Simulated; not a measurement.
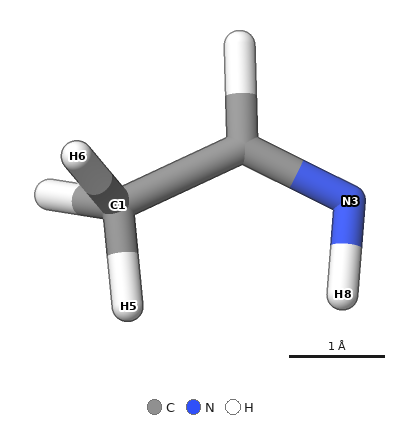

Fig. 1: The structure (stick view, seen at a tilt; atoms are numbered from 1 in the order of the input). Bond lengths as drawn: C–C 1.49 Å, C–H 1.09 to 1.10 Å, C–N 1.26 Å and H–N 1.02 Å.

## Single-point calculation, with input and output: C2H5N

C2H5N, computed with RKS r2SCAN-D4/def2-TZVPP.

The geometry comes from this level: PBE0-D4/def2-TZVP.

**Input**
```yaml
crystal:
  periodic: [false, false, false]
  atoms:
    - {symbol: C, position_ang: [-0.471840, 0.591418, -0.316039]}
    - {symbol: C, position_ang: [0.663162, -0.170417, 0.284403]}
    - {symbol: N, position_ang: [0.699212, -1.394335, 0.593676]}
    - {symbol: H, position_ang: [-0.169462, 1.031610, -1.271203]}
    - {symbol: H, position_ang: [-1.342844, -0.046269, -0.479449]}
    - {symbol: H, position_ang: [-0.757250, 1.422718, 0.335876]}
    - {symbol: H, position_ang: [1.571292, 0.411283, 0.476619]}
    - {symbol: H, position_ang: [-0.192272, -1.846009, 0.376116]}
basis:
  gaussian: {orbitals: def2-TZVPP}
hamiltonian: {xc: r2scan, dispersion: d4}
```

Hardware: 2 threads of Arm Neoverse V2, 23 GiB of memory available, shared host.

Launch command:
```bash
dft run in.yaml --threads 2 --pin off --events-out ev --progress --plain --max-ram 4352MiB
```

**Output**
```
Functional definition: r2SCAN
  name "r2SCAN"
  cite "Furness, Kaplan, Ning, Perdew & Sun, J. Phys. Chem. Lett. 11, 8208 (2020) doi:10.1021/acs.jpclett.0c02405"
  cite "Furness, Kaplan, Ning, Perdew & Sun, J. Phys. Chem. Lett. 11, 9248 (2020) doi:10.1021/acs.jpclett.0c03077"
  parent r2scan
  parameter k0 = 0.174
  parameter k1 = 0.065
  parameter a1 = 4.9479
  exchange = r2scan_x(k0 = k0, k1 = k1, a1 = a1)
  correlation = r2scan_c
810 factors; their error is unknown
mean field evaluation 1: about -3635.3633 eV, gradient 6.4e1 eV
mean field evaluation 2: about -3627.8474 eV, gradient 8.3e1 eV
mean field evaluation 4: about -3644.1208 eV, gradient 6.6e0 eV
mean field evaluation 8: about -3644.2038 eV, gradient 5.6e-1 eV
mean field evaluation 16: about -3644.2042 eV, gradient 4.2e-5 eV
mean field -3644.20420503 eV, -133.9220344044 hartree, gradient 4.2e-5 eV, S^2 0.000000; 0 other end points of the search recorded, 0 dependent functions left out
reference -3644.20421472 eV, -133.9220347608 hartree; 12, 12 occupied and 151, 151 virtual orbitals, 810 factors
Total energy: -3644.22707270 eV, -133.9228747761 hartree
```

**Results in brief**

```tsv
quantity	value
outcome	converged
total energy	−3644.2271 eV
mean-field energy	−3644.2042 eV
dispersion energy	−0.0229 eV
SCF solution under orbital rotations	stable
wall time	2.2 s (CPU time 4 s)
peak memory	0.15 GiB
```
